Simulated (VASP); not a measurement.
# A VASP study of Si2Ni (optB86b-vdW + U): structure first, properties next, part 2 of 2

What structure and properties does optB86b-vdW + U give Si2Ni, and how near are they to the measured ones? The start is a cell from a database of measured crystal structures.

VASP 6.6.1, plane waves and PAW; the level of theory is named at each step.

Still holding for the runs below: A U on the itinerant d states of such a compound is hard to justify; it moves the bands at the Fermi level.

So far. Step 9 (Bands along the symmetry lines (optB86b-vdW + U)): Of the bands kept, 4 cross the Fermi level on this path. Step 10 (Density of states (optB86b-vdW + U)): The finer mesh and the other smearing move the Fermi level by +0.17 eV from the 7×7×7 run, one measure of the sampling error in the zero of the bands above. Of the states within 0.3 eV of the Fermi level, the largest shares in the PAW spheres are Ni d 37 %, Si s 16 % and Si p 12 %. The relaxed cell has a = 5.362 Å (conventional setting).

### 11. Optical spectrum (optB86b-vdW + U)

LOPTICS sums transitions from filled to empty bands. NBANDS is raised for it.

Input file INCAR:

```
SYSTEM = Si2Ni
PREC = Accurate
ENCUT = 400
EDIFF = 1E-06
NELM = 100
ISMEAR = 0
SIGMA = 0.05
LREAL = .FALSE.
ALGO = Normal
GGA = MK
AGGAC = 0
LUSE_VDW = .TRUE.
PARAM1 = 0.1234
PARAM2 = 1
LASPH = .TRUE.
NBANDS = 33
ISPIN = 2
MAGMOM = 0 0 0.01
LDAU = .TRUE.
LDAUTYPE = 2
LDAUL = -1 2
LDAUU = 0 5
LDAUJ = 0 0
LDAUPRINT = 1
LMAXMIX = 4
LORBIT = 11
LWAVE = .FALSE.
LCHARG = .FALSE.
KPAR = 8
LOPTICS = .TRUE.
NEDOS = 1500
CSHIFT = 0.1
```

Input file POSCAR:

```
Si2Ni
1.0
    0.0000000000      2.6810071447      2.6810071447
    2.6810071447      0.0000000000      2.6810071447
    2.6810071447      2.6810071447      0.0000000000
Si Ni
2 1
Direct
    0.2500000000      0.2500000000      0.2500000000
    0.7500000000      0.7500000000      0.7500000000
    0.0000000000      0.0000000000      0.0000000000
```

Input file KPOINTS:

```
Automatic mesh
0
Gamma
11 11 11
0 0 0
```

The projector-augmented-wave data sets are Si and Ni (PBE family, release 64).

Run with:

```
> mpirun -np 8 vasp_std
```

Wall time 46 s (8 MPI ranks of Intel Xeon Platinum 8488C (Sapphire Rapids), shared host); peak memory 3.6 GiB; 6 min of CPU time.

These are independent-particle spectra without excitons or local fields, and fine structure depends on the mesh and on CSHIFT. The intraband (Drude) part is not in this spectrum.

Numbers from this step:

```
SCF cycles              : 13
bands                   : 33
free energy (TOTEN)     : -9.579 eV
energy at zero smearing : -9.578 eV
Fermi energy            : 10.45 eV
pressure                : 0.3531 GPa
```

The imaginary dielectric function, xx has structure finer than the step of the table below, so its rows give means over 1 eV, whole bins alone (the curve runs from 0 to 25.0 eV). Peaks (eV: height): 0.5: 125, 2.5: 35.4.

The imaginary dielectric function, xx by photon energy; means over each step:

```csv
photon energy (eV),"imaginary dielectric function, xx"
1,28.6
2,23.8
3,21.7
4,11.8
5,9.28
6,8.81
7,6.64
8,4.08
9,3.25
10,2.45
11,1.70
12,1.35
13,1.03
14,0.883
15,0.572
16,0.527
17,0.492
18,0.408
19,0.349
20,0.316
21,0.274
22,0.291
23,0.243
24,0.241
```

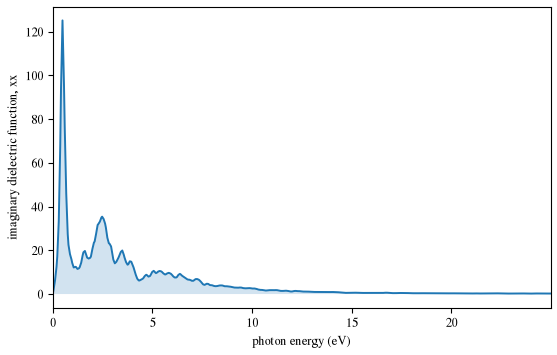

Imaginary dielectric function, xx, plotted against photon energy.

Table of real dielectric function, xx by photon energy:

```csv
photon energy (eV),"real dielectric function, xx"
0,83.0
1,6.49
2,22.6
3,-6.21
4,-6.29
5,1.05
6,-3.18
7,-3.23
8,-3.33
9,-2.81
10,-2.38
11,-1.77
12,-1.36
13,-1.20
14,-0.896
15,-0.613
16,-0.396
17,-0.337
18,-0.191
19,-0.0300
20,0.0684
21,0.160
22,0.239
23,0.292
24,0.341
```

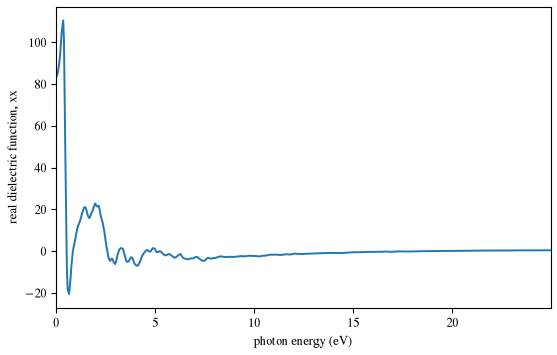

Real dielectric function, xx against photon energy.

At these settings, which differ from those of the relaxation, the cell is under a pressure of 0.4 GPa.

### 12. Zone-centre phonons (optB86b-vdW + U)

Zone-centre modes test whether the atoms sit at a minimum within this cell. IBRION = 6 takes the force constants from differences of forces between displaced cells, so the forces must be tight.

INCAR: that of step 11 with these lines changed.

```diff
@@ -3,6 +3,6 @@
 ENCUT = 400
-EDIFF = 1E-06
+EDIFF = 1E-08
 NELM = 100
-ISMEAR = 0
-SIGMA = 0.05
+ISMEAR = 1
+SIGMA = 0.2
 LREAL = .FALSE.
@@ -15,3 +15,3 @@
 LASPH = .TRUE.
-NBANDS = 33
+NBANDS = 17
 ISPIN = 2
@@ -29,4 +29,6 @@
 KPAR = 8
-LOPTICS = .TRUE.
-NEDOS = 1500
-CSHIFT = 0.1
+IBRION = 6
+NFREE = 2
+POTIM = 0.015
+ISIF = 2
+NSW = 1
```

POSCAR is that of step 11.

Input file KPOINTS:

```
Automatic mesh
0
Gamma
12 12 12
0 0 0
```

Run with:

```
> mpirun -np 8 vasp_std
```

The job ended after 3.6 min (8 MPI ranks; peak memory 4.5 GiB).

The cell holds one magnetic atom, so no antiferromagnetic order fits into it. The last energy, forces, stress and levels in OUTCAR belong to the last displaced cell, not to the cell of POSCAR.

This step gave:

```yaml
bands: 17
irreducible_k_points: 72
pressure_of_the_cell: 0.5394 GPa
largest_force_of_the_cell: 0 eV/Å
```

The modes at Γ (shares of kinetic energy by element, %):

```csv
mode,frequency (cm⁻¹),symmetry,Si %,Ni %
1,-0.2,acoustic,49,51
2,-0.2,acoustic,49,51
3,-0.2,acoustic,49,51
4,292.8,T1u,51,49
5,292.8,T1u,51,49
6,292.8,T1u,51,49
7,320.4,T2g,100,0
8,320.4,T2g,100,0
9,320.4,T2g,100,0
```

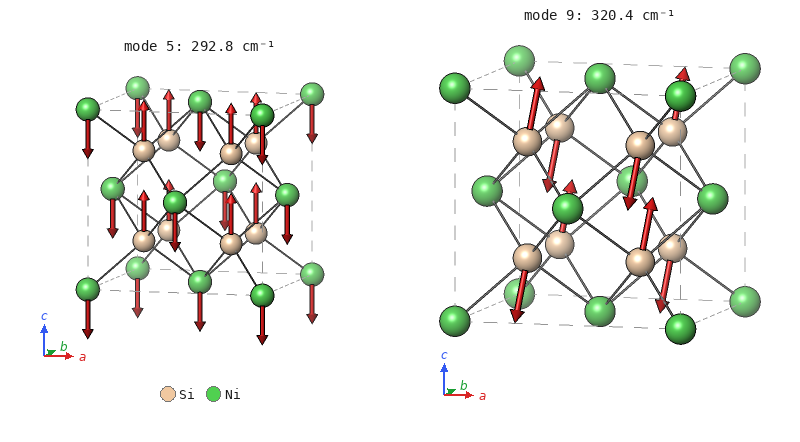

Displacement patterns of modes 5 and 9 at Γ; arrows are exaggerated. Some periodic images of atoms are drawn too.

The three acoustic modes lie within 0.2 cm⁻¹ of zero, and all others are real. By the characters of their eigenvectors the optical modes sort into (cm⁻¹) Raman active: T2g 320; infrared active: T1u 293. With a centre of inversion no mode is active in both.

### 13. Summary of results

```
relaxed volume                            : 12.85 Å³/atom
relaxed conventional cell a, b, c         : 5.362, 5.362, 5.362 Å
space group after relaxing, within 0.02 Å : Fm-3m (No. 225)
moment of the cell (11×11×11 mesh)        : 0 μB
band gap                                  : none, a metal
DOS at the Fermi level                    : 0.824 states/eV/cell
highest zone-centre mode                  : 320 cm⁻¹
```

**Reading.** With optB86b-vdW + U, Si2Ni relaxes to 12.85 Å³/atom in space group Fm-3m, comes out as a metal and loses the moments it was started with. Against the listed cell the volume lies -2.4 %. Bands along the symmetry lines (optB86b-vdW + U): Of the bands kept, 4 cross the Fermi level on this path. Zone-centre phonons (optB86b-vdW + U): The highest mode in this list at Γ, 320.4 cm⁻¹, is mostly motion of Si (100 % of the kinetic energy). The k-sampling is coarse for a metal, so the Fermi level, moments, pressures and the shape of the cell carry errors. Only the typed magnetic starts were tried, so the magnetic ground state may differ and with it the other results. Modes at Γ alone can't show that the crystal is stable at other wave vectors. In such a metal, moments, volume and the states at the Fermi level hinge on the chosen U. No search among competing phases was made, and a listed structure need not be the one stable at ambient conditions. All values are for a static lattice at zero temperature.

Calculation against experiment:

| quantity | measured | optB86b-vdW, DFT+U |
| --- | --- | --- |
| lattice constant a (Å) | 5.406 | 5.362 (-0.8 %) |

Measured values from arxiv:1602.05840 (2016).

Verdict: The lattice constant a is off by -0.8 %. The magnetic state of these runs (no moments) need not be that of the sample, so the match is not graded. For lattice constants the calculation has a static lattice, without zero-point motion or thermal expansion.

[Lines on the potential files, build, host, timing and source positions are cut from VASP's logs without a mark.]

[Logs are printed without paths, hosts, clocks, repeated set-up lines and the standing remarks that a program may print on its own settings, such as how far it seeks lower states.]

[Hosts, paths, dates, database ids (printed as entryN), source tags and the programs' standing remarks are cut or masked in the printed files.]

[A measured line is paired with the nearest computed mode of its activity, which favours agreement.]

[In band tables of VASP the shares of atoms and orbitals are scaled to a sum of 1 inside the atoms' spheres.]
